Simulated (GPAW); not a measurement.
# Bands by layer and vacuum level of monolayer P, strain -4 %, part 2 of 2

How far below the vacuum do the levels of monolayer P, strain -4 % lie, and where along the normal do they sit?

GPAW 26.7.0; DFT, PBEsol, PAW datasets of GPAW, plane waves, scalar-relativistic.

So far: The structure; Relaxation.

### 3. Bands by layer

The main run: bands along the zone's path, the DOS and the planar potential.

File run.py:

```python
import json
import numpy as np
from ase import Atoms
from ase.parallel import paropen
from gpaw import GPAW, PW, FermiDirac, Mixer, MixerDif, setup_paths

setup_paths.insert(0, '.')
atoms = Atoms(['P', 'P', 'P', 'P'],
              cell=[[4.204128, 0.0, 0.0], [0.0, 3.183744, 0.0], [0.0, 0.0, 17.130768]],
              scaled_positions=[[0.428512, -0.0, 0.562836], [0.071488, 0.5, 0.562836], [0.928512, 0.5, 0.437164], [0.571488, 0.0, 0.437164]],
              pbc=(True, True, True))
params = dict(mode=PW(420),
              xc='PBEsol',
              kpts={'size': (6, 8, 1), 'gamma': True},
              occupations=FermiDirac(0.02),
              nbands=-8,
              maxiter=200,
              txt='gs.txt',
              mixer=Mixer(0.05, 8, 80))
atoms.calc = calc = GPAW(**params)
atoms.get_potential_energy()
ef = calc.get_fermi_level()
nk, ns = len(calc.get_ibz_k_points()), calc.get_number_of_spins()
out = dict(free=atoms.get_potential_energy(force_consistent=True), ef=ef, nel=calc.get_number_of_electrons(), cell=atoms.cell[:], frac=atoms.get_scaled_positions(wrap=False),
           eig=[[calc.get_eigenvalues(k, s) for k in range(nk)] for s in range(ns)], forces=atoms.get_forces(apply_constraint=False))
out['v'] = calc.get_electrostatic_potential().mean(axis=(0, 1))
out['site_potential'] = calc.get_atomic_electrostatic_potentials()
dos = calc.dos(shift_fermi_level=False)
e = ef + np.arange(-30, 12, 0.05)
out['e'], out['dos'] = e - ef, dos.raw_dos(e, width=0.12)
kpts = [[0.5, 0.0, 0.0], [0.45, 0.0, 0.0], [0.4, 0.0, 0.0], [0.35, 0.0, 0.0], ..., [0.5, 0.035714, 0.0]]  # list cut here
bands = calc.fixed_density(kpts=kpts, symmetry='off', txt='bands.txt', convergence={'bands': -2})
out['band_e'] = [[bands.get_eigenvalues(k, s) for k in range(len(kpts))] for s in range(ns)]
bands.write('bands.gpw', mode='all')
with paropen('out.json', 'w') as f:
    json.dump(out, f, default=lambda a: a.tolist())
```

Launch:

```bash
$ gpaw-setup -f PBEsol P > setup.log
$ OMP_NUM_THREADS=1 mpirun -n 2 gpaw python run.py > run.log
```

Numbers of over 12 decimals in the logs are rounded to 6 here.

The program printed:

```text
__  _  _
 | _ |_)|_||  |
 |__||  | ||/\| - 26.7.0

units:  Angstrom and eV
cores:  2
OpenMP: True

Versions:

Paths:
        _gpaw.cpython-312-x86_64-linux-gnu.so

Git-hashes:

OMP_NUM_THREADS: 1

Environment variables:
  GPAW_CPUPY:          False
  GPAW_DEBUG:          False
  GPAW_MPI_BACKEND:    cgpaw
  GPAW_MPI_OPTIONS:    None
  GPAW_NO_C_EXTENSION: False
  GPAW_NO_GPU_MPI:     False
  GPAW_TRACE:          False
  GPAW_USE_GPUS:       False

Input parameters:
  mode=PW(ecut=420.0),
  kpts=MonkhorstPack(size=(6, 8, 1), gamma=True),
  maxiter=200,
  mixer=Pulay(name='pulay', nmaxold=8, beta=0.05, weight=80, sigma=0.015, g_ss=None),
  nbands=-8,
  occupations=Occupations(name='fermi-dirac', width=0.02, fixmagmom=False),
  xc=XC(name='PBEsol')

Diagonalizing LCAO Hamiltonian
Converting LCAO to pw mode
   .---------.
  /|         |
 * |         |
 | |         |
 | |         |
 | |         |
 | |         |
 | |         |
 | |         |
 | |         |
 | P         |
 | | P       |
 | |         |
 | |       P |
 | |   P     |
 | |         |
 | |         |
 | |         |
 | |         |
 | |         |
 | |         |
 | .---------.
 |/         /
 *---------*

Atoms  # Å, Bohr magnetons
|   | symbol |        x |        y |        z |    initial magnetic moments |
|---|--------|----------|----------|----------|-----------------------------|
| 0 |      P | 1.801519 | 0.000000 | 9.641813 | ( 0.0000,  0.0000,  0.0000) |
| 1 |      P | 0.300545 | 1.591872 | 9.641813 | ( 0.0000,  0.0000,  0.0000) |
| 2 |      P | 3.903583 | 1.591872 | 7.488955 | ( 0.0000,  0.0000,  0.0000) |
| 3 |      P | 2.402609 | 0.000000 | 7.488955 | ( 0.0000,  0.0000,  0.0000) |

Unit cell  # Å
| periodic |        x |        y |         z |   lengths |    angles |
|----------|----------|----------|-----------|-----------|-----------|
|      yes | 4.204128 | 0.000000 |  0.000000 |  4.204128 | 90.000000 |
|      yes | 0.000000 | 3.183744 |  0.000000 |  3.183744 | 90.000000 |
|      yes | 0.000000 | 0.000000 | 17.130768 | 17.130768 | 90.000000 |

Number of symmetries: 4
Symmetry operations  # r_c * U_cc + t_c -> r_c
|   | kind |            matrix            |
|---|------|------------------------------|
| 0 |  E   |  1, 0, 0,  0, 1, 0,  0, 0, 1 |
| 1 |  σ   |  1, 0, 0,  0,-1, 0,  0, 0, 1 |
| 2 |  C2  | -1, 0, 0,  0, 1, 0,  0, 0,-1 |
| 3 |  i   | -1, 0, 0,  0,-1, 0,  0, 0,-1 |

BZ-sampling:
  Number of BZ points: 48
  Number of IBZ points: 20

  Monkhorst-Pack size: [6, 8, 1]
  Monkhorst-Pack shift: [0.083333, 0.0625, 0.0]

K-points  # in reciprocal-cell coordinates
|     |                                coordinates |     weight |
|-----|--------------------------------------------|------------|
|   0 | (  0.00000000,   0.00000000,   0.00000000) | 0.02083333 |
|   1 | (  0.00000000,   0.12500000,   0.00000000) | 0.04166667 |
|   2 | (  0.00000000,   0.25000000,   0.00000000) | 0.04166667 |
|   3 | (  0.00000000,   0.37500000,   0.00000000) | 0.04166667 |
|   4 | (  0.00000000,   0.50000000,   0.00000000) | 0.02083333 |
|   5 | (  0.16666667,   0.00000000,   0.00000000) | 0.04166667 |
|   6 | (  0.16666667,   0.12500000,   0.00000000) | 0.08333333 |
|   7 | (  0.16666667,   0.25000000,   0.00000000) | 0.08333333 |
|   8 | (  0.16666667,   0.37500000,   0.00000000) | 0.08333333 |
|   9 | (  0.16666667,   0.50000000,   0.00000000) | 0.04166667 |
| ... |                                            |            |
|  19 | (  0.50000000,   0.50000000,   0.00000000) | 0.02083333 |

Plane wave coefficients: 4513
Cutoff: 420.0 eV

Spin-components: 1 (collinear spins)
Bands:           18
Projectors:      20
Spin-degeneracy: 2
Datatype:        complex128

  Storage: CPU
  Wave functions: 25_764_480 bytes (12_882_240 per core)
  Projectors: 25_764_480 bytes (12_882_240 per core)

Parallelization:
  kpt:    2
  domain: 1
  band:   1

Density:
  Valence electrons: 20.0
  Components: 1
  Grid points: [20 16 81]
  Charge: 0.0  # |e|

Potential:
  Grid points: [20 16 81]

species:
  P:
    name:    Phosphorus
    Z:       15.0
    valence: 5
    core:    10
    charge:  0.0  # [|e|]
    compensation charges:
      type: gauss
      rc: 0.30  # [Å]
      lmax: 2
    cutoffs:
      filter: 1.69  # [Å]
      core: 1.81  # [Å]
    projectors
    | kind |    occ | energy [eV] | rcut [Å] |
    |------|--------|-------------|----------|
    |   3s |  2.000 |     -13.916 |    0.953 |
    |   3p |  3.000 |      -5.479 |    0.953 |
    |    s |        |      13.296 |    0.953 |
    |    p |        |      21.732 |    0.953 |
    |    d |        |       0.000 |    0.953 |

    Using partial waves for P as LCAO basis

Reference energy: -37147.566971  # eV

eigensolver:
  PPCG
  Converge bands: occupied
  niter=2

density mixing:
  Pulay-Mixer
  Linear mixing parameters: 0.05
  Old densities: 8
  Fourier metric: weight=80, sigma=0.015

occupation numbers:
  Fermi-Dirac:
    width: 0.0200  # eV

poisson solver:
  ecut: 3360.0  # eV

xc functional:
  name: PBEsol with 2 nearest neighbor stencil

Initialization done in: 2.122 s

convergence criteria:
- Maximum [total energy] change in last 3 cyles: 0.0005 eV / valence electron
- Maximum integral of absolute [dens]ity change: 0.0001 electrons / valence electron
- Maximum integral of absolute [eigenst]ate change: 4e-08 eV^2 / valence electron
maximum number of iterations: 200

SCF iterations
|iter     |     time |      energy | eigst |  dens |
|---------|----------|-------------|-------|-------|
|iter:   1|          |  -22.694206 | +0.24 |       |
|iter:   2|          |  -22.734728 | -1.34 | -1.01 |
|iter:   3|          |  -22.565049 | -2.15 | -1.04 |
|iter:   4|          |  -22.561112 | -2.84 | -1.44 |
|iter:   5|          |  -22.554286 | -2.75 | -1.65 |
|iter:   6|          |  -22.552537c| -3.53 | -1.98 |
|iter:   7|          |  -22.551072c| -3.84 | -2.19 |
|iter:   8|          |  -22.551052c| -4.97 | -2.75 |
|iter:   9|          |  -22.551082c| -5.19 | -2.81 |
|iter:  10|          |  -22.551023c| -5.44 | -3.14 |
|iter:  11|          |  -22.551024c| -6.58 | -3.58 |
|iter:  12|          |  -22.551025c| -7.13 | -4.01c|
|iter:  13|          |  -22.551025c| -7.60c| -4.49c|

Converged in 13 steps
SCF loop duration: 13.958 s (1.074 s/step)
Energy contributions relative to reference atoms: (reference = -37147.566971)

Energy contributions:
  Kinetic:          31.797066
  Coulomb:         -28.739688
  Zero:             -0.100651
  External:          0.000000
  Xc:              -25.507333
  Entropy:          -0.000837
  Spinorbit:         0.000000
  ----------------------------
  Free energy:     -22.551444
  Extrapolated:    -22.551025

dipole moment: (0.000006, -17.257577, 0.000024)  # |e|*Ang

Fermi level: -0.943
Eigenvalues  # (at kpt = [0.000, 0.000, 0.000])
| band index |      eig [eV] | occ [0-2] |
|------------|---------------|-----------|
|          0 |       -16.872 |     2.000 |
|        ... |               |           |
|          2 |        -9.872 |     2.000 |
|          3 |        -7.348 |     2.000 |
|          4 |        -6.431 |     2.000 |
|          5 |        -5.411 |     2.000 |
|          6 |        -4.436 |     2.000 |
|          7 |        -3.644 |     2.000 |
|          8 |        -2.609 |     2.000 |
|          9 |        -1.080 |     1.998 |
|         10 |        -0.910 |     0.318 |
|         11 |         0.621 |     0.000 |
|         12 |         2.098 |     0.000 |
|         13 |         2.972 |     0.000 |
|         14 |         3.026 |     0.000 |
|         15 |         3.149 |     0.000 |
|         16 |         4.178 |     0.000 |
|         17 |         4.674 |     0.000 |

Gap: 0.083 eV
Transition (v -> c):
  (s=0, k=10, n=9, [0.33, 0.00, 0.00]) -> (s=0, k=0, n=10, [0.00, 0.00, 0.00])
Direct/indirect transitions are different
Direct gap: 0.171 eV
Transition at: (s=0, k=0, n=9, [0.00, 0.00, 0.00])

Forces  # eV/Ang
|        x |       y |        z |
|----------|---------|----------|
| -0.01610 | 0.00000 |  0.00548 |  # P    0
|  0.01610 | 0.00000 |  0.00548 |  # P    1
| -0.01610 | 0.00000 | -0.00548 |  # P    2
|  0.01610 | 0.00000 | -0.00548 |  # P    3

Force computation time: 0.149  # s
```

Wall time 58 s (2 MPI ranks of Intel Xeon at 2.80GHz (Skylake/Cascade Lake), shared host).

This step gave:

```
Fermi energy              : -0.9432 eV
work function, upper face : 4.537 eV
work function, lower face : 4.537 eV
```

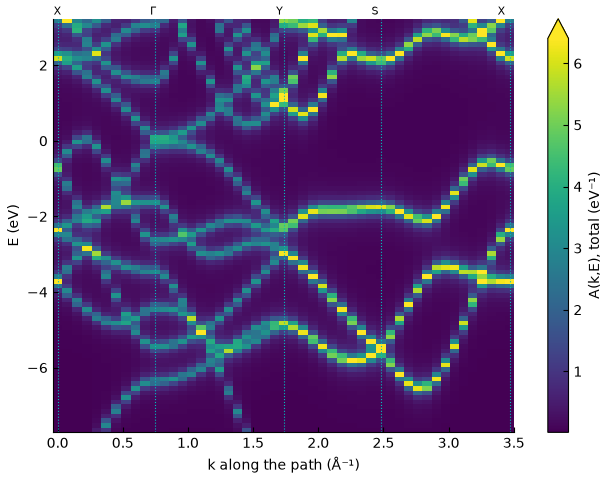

A(k,E), total over k along the path and E. Zero: top of the filled bands on the mesh.

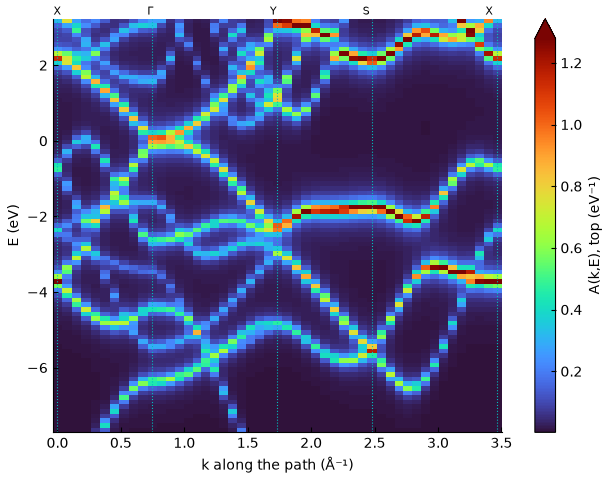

A(k,E), top over k along the path and E. Zero: top of the filled bands on the mesh.

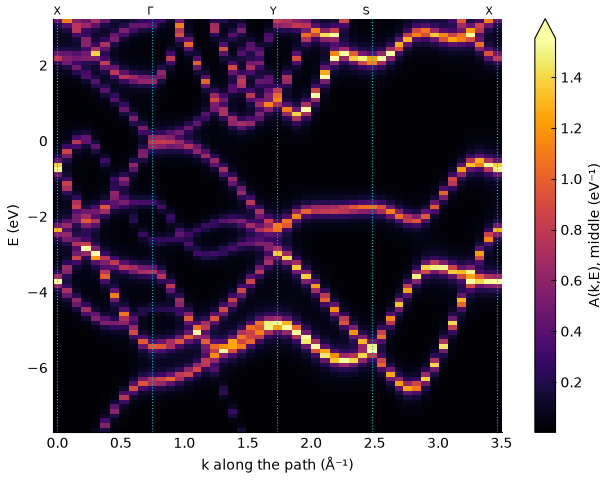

A(k,E), middle over k along the path and E. Zero: top of the filled bands on the mesh.

Peaks of A(k,E) at the labelled points: for each region the eleven nearest the zero at most, each over 6 % of that point's highest, and the highest may be left out; weight and spread sum the levels within three half widths or 0.3 eV, so near peaks share levels. Peaks of the spectral function, the first 40 of 67 rows:

| point | weight on | E (eV) | A (1/eV) | weight near the peak | rms spread of levels (eV) |
| --- | --- | --- | --- | --- | --- |
| X | total | -3.71 | 6.413 | 2 | 0 |
| X | total | -2.37 | 6.427 | 2 | 0 |
| X | total | -0.71 | 6.411 | 2 | 0 |
| X | total | 2.21 | 6.451 | 2 | 0 |
| X | top | -3.71 | 1.502 | 0.471 | 0 |
| X | top | -2.37 | 0.404 | 0.123 | 0 |
| X | top | -0.71 | 0.62 | 0.193 | 0 |
| X | top | 2.21 | 1.239 | 0.386 | 0 |
| X | middle | -3.71 | 1.553 | 0.485 | 0 |
| X | middle | -2.37 | 1.301 | 0.404 | 0 |
| X | middle | -0.71 | 1.978 | 0.619 | 0 |
| X | middle | 2.21 | 0.866 | 0.267 | 0 |
| Γ | total | -6.35 | 3.232 | 1 | 0 |
| Γ | total | -5.43 | 3.251 | 1 | 0 |
| Γ | total | -4.41 | 3.258 | 1 | 0 |
| Γ | total | -3.45 | 3.28 | 1 | 0 |
| Γ | total | -2.65 | 3.293 | 1 | 0 |
| Γ | total | -1.61 | 3.25 | 1 | 0 |
| Γ | total | -0.07 | 4.086 | 2 | 0.085 |
| Γ | total | 0.07 | 4.089 | 2 | 0.085 |
| Γ | total | 1.61 | 3.24 | 1 | 0 |
| Γ | total | 3.09 | 3.314 | 1 | 0 |
| Γ | top | -5.43 | 0.292 | 0.088 | 0 |
| Γ | top | -4.41 | 0.489 | 0.152 | 0 |
| Γ | top | -3.45 | 0.183 | 0.052 | 0 |
| Γ | top | -2.65 | 0.527 | 0.162 | 0 |
| Γ | top | -1.61 | 0.289 | 0.087 | 0 |
| Γ | top | -0.07 | 0.937 | 0.485 | 0.085 |
| Γ | top | 0.07 | 1.037 | 0.485 | 0.085 |
| Γ | top | 1.61 | 0.368 | 0.112 | 0 |
| Γ | top | 3.09 | 0.398 | 0.117 | 0 |
| Γ | middle | -6.35 | 1.008 | 0.313 | 0 |
| Γ | middle | -5.43 | 0.956 | 0.297 | 0 |
| Γ | middle | -4.41 | 0.215 | 0.061 | 0 |
| Γ | middle | -3.45 | 0.814 | 0.253 | 0 |
| Γ | middle | -2.65 | 0.272 | 0.079 | 0 |
| Γ | middle | -1.61 | 0.325 | 0.099 | 0 |
| Γ | middle | -0.09 | 0.921 | 0.39 | 0.081 |
| Γ | middle | 1.61 | 0.752 | 0.233 | 0 |
| Γ | middle | 3.09 | 0.457 | 0.137 | 0 |

From the Fermi level. Planar mean, electrostatic potential against z:

| z (Å) | planar mean, electrostatic potential (eV) |
| --- | --- |
| 0 | 4.54 |
| 2 | 4.54 |
| 4 | 4.54 |
| 6 | 3.81 |
| 8 | -8.99 |
| 10 | -13.4 |
| 12 | 4.49 |
| 14 | 4.54 |
| 16 | 4.54 |

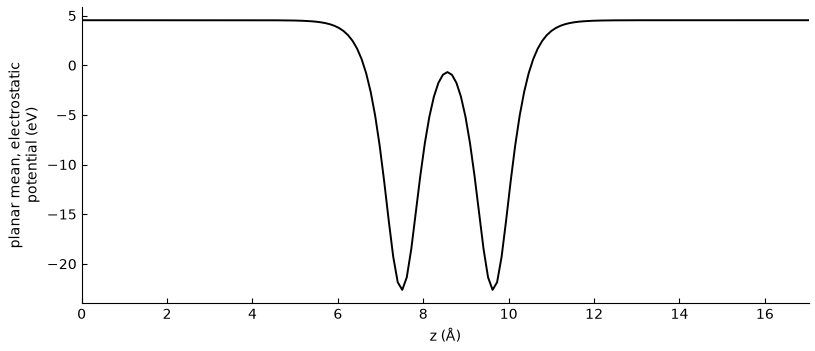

Planar mean, electrostatic potential, plotted against z.

The DOS has structure finer than the step of the table below, so its rows give means over 1 eV, whole bins alone (the curve runs from -17.1 to 4.45 eV). Peaks (eV: height): -5.3: 3.31, -3.4: 3.56, -2.5: 3.52, -1.9: 4.24, 2.4: 3.64, 3.0: 4.18, 4.3: 6.30.

Table of DOS by E, zero at the top of the filled bands on the mesh; means over each step:

| E (eV) | DOS (states/eV/cell) |
| --- | --- |
| -16 | 0.283 |
| -15 | 0.639 |
| -14 | 0.943 |
| -13 | 1.22 |
| -12 | 0.793 |
| -11 | 0.375 |
| -10 | 1.32 |
| -9 | 1.10 |
| -8 | 0.708 |
| -7 | 0.667 |
| -6 | 1.54 |
| -5 | 2.18 |
| -4 | 1.94 |
| -3 | 2.07 |
| -2 | 2.47 |
| -1 | 1.48 |
| 0 | 0.465 |
| 1 | 1.26 |
| 2 | 2.45 |
| 3 | 2.93 |

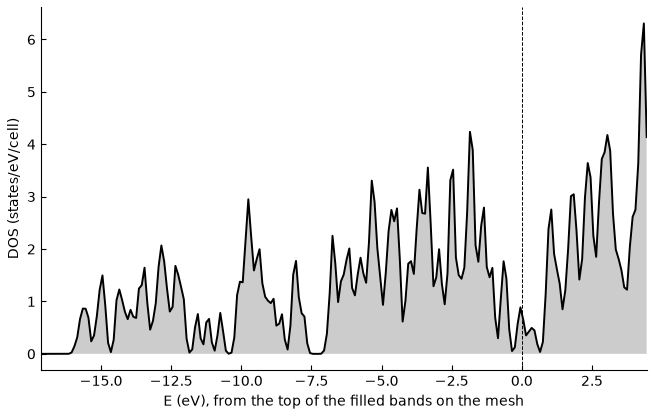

DOS, plotted against E.

Electrostatic potential energy averaged over the atom's compensation charge by atom:

| atom | electrostatic potential energy averaged over the atom's compensation charge (eV) |
| --- | --- |
| P1 | -116 |
| P2 | -116 |
| P3 | -116 |
| P4 | -116 |

States with weight above 0.08 nearest the zero at X of the zone, within the window kept, -7.9 to 3.2 eV (levels that the program groups as degenerate share a row):

| E (eV) | weight, total | weight, top | weight, middle |
| --- | --- | --- | --- |
| -3.71 | 2.00 | 0.47 | 0.48 |
| -2.37 | 2.00 | 0.12 | 0.40 |
| -0.71 | 2.00 | 0.19 | 0.62 |
| 2.21 | 2.00 | 0.39 | 0.27 |

States with weight above 0.08 nearest the zero at Γ of the zone, within the window kept, -7.9 to 3.2 eV (levels that the program groups as degenerate share a row):

| E (eV) | weight, total | weight, top | weight, middle |
| --- | --- | --- | --- |
| -6.36 | 1.00 | 0.20 | 0.31 |
| -5.44 | 1.00 | 0.09 | 0.30 |
| -4.42 | 1.00 | 0.15 | 0.06 |
| -3.44 | 1.00 | 0.05 | 0.25 |
| -2.65 | 1.00 | 0.16 | 0.08 |
| -1.62 | 1.00 | 0.09 | 0.10 |
| -0.09 | 1.00 | 0.22 | 0.25 |
| 0.08 | 1.00 | 0.27 | 0.14 |
| 1.61 | 1.00 | 0.11 | 0.23 |
| 3.09 | 1.00 | 0.12 | 0.14 |

States with weight above 0.08 nearest the zero at Y of the zone, within the window kept, -7.9 to 3.2 eV (levels that the program groups as degenerate share a row):

| E (eV) | weight, total | weight, top | weight, middle |
| --- | --- | --- | --- |
| -4.86 | 2.00 | 0.16 | 0.71 |
| -2.96 | 2.00 | 0.20 | 0.43 |
| -2.30 | 2.00 | 0.42 | 0.46 |
| 1.04 | 2.00 | 0.23 | 0.33 |
| 1.26 | 2.00 | 0.22 | 0.30 |
| 3.12 | 2.00 | 0.50 | 0.29 |

States with weight above 0.08 nearest the zero at S of the zone, within the window kept, -7.9 to 3.2 eV (levels that the program groups as degenerate share a row):

| E (eV) | weight, total | weight, top | weight, middle |
| --- | --- | --- | --- |
| -5.57 | 2.00 | 0.23 | 0.38 |
| -5.49 | 2.00 | 0.21 | 0.41 |
| -1.77 | 2.00 | 0.49 | 0.35 |
| 2.13 | 2.00 | 0.47 | 0.51 |

The largest force component on a free atom is 0.016 eV/Å, so the atoms are at rest for these settings too.

### 4. Summary of results

```yaml
work_function: 4.54 eV
```

What this shows: The Fermi level of monolayer P, strain -4 % lies 4.54 eV below the vacuum. The k-mesh shows a small opening between filled and empty bands, but along the path they come within 0.05 eV of each other or close in steeply between the sampled points, which is below what this mesh and smearing resolve, so no gap is quoted; energies count from the top of the filled bands on the mesh, a little under the Fermi level. The strain counts from the parent's lattice, not from this functional's own. Small or evenly spaced maxima in the DOS and spectra can be ripples of the k-mesh.

[Logs are printed without paths, hosts, clocks, repeated set-up lines and the standing remarks that a program may print on its own settings, such as how far it seeks lower states.]

[Hosts, paths, dates, database ids (printed as entryN), source tags and the programs' standing remarks are cut or masked in the printed files.]

[Maps of the electrostatic potential energy from the unnamed code leave out the sawtooth potential of an applied field or a dipole correction, so their vacuum need not be flat; work functions include it.]
